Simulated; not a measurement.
# Infrared spectrum of NaI from first principles

NaI, cubic, space group Fm3̄m (No. 225), a = 6.528 Å. Zone-centre modes computed with PBE by linear response, at the computed lattice constants. Each line is drawn with a width of 4 cm⁻¹, chosen for the plot; the lines are those of transverse modes, and the longitudinal ones of polar modes lie higher.

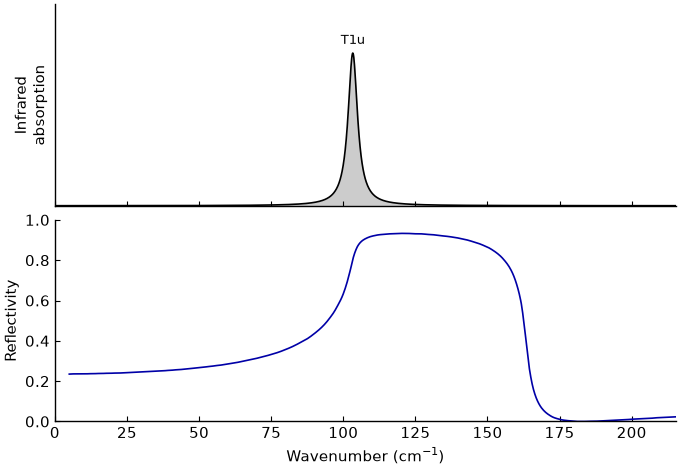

With two atoms in the primitive cell there are 3 optical modes. The two transverse ones lie at 103.3 cm⁻¹; the longitudinal one is lifted by its electric field. The vibrations raise the dielectric constant from 3.33 (electrons alone) to 8.31. By the Lyddane–Sachs–Teller relation the longitudinal partner of the single infrared mode then lies at 163 cm⁻¹. More than 80 % of the light is reflected from about 105 to 155 cm⁻¹: the reststrahlen band. The reflectivity treats each mode as an oscillator whose damping is assumed to be 2 % of its frequency.

The run (DFPT phonons, PBE, NaI, 2 atoms, k-mesh 6×6×6, cutoff 420 eV) took 18 s on 2 threads of Intel Xeon 6975P-C (Granite Rapids), shared host.
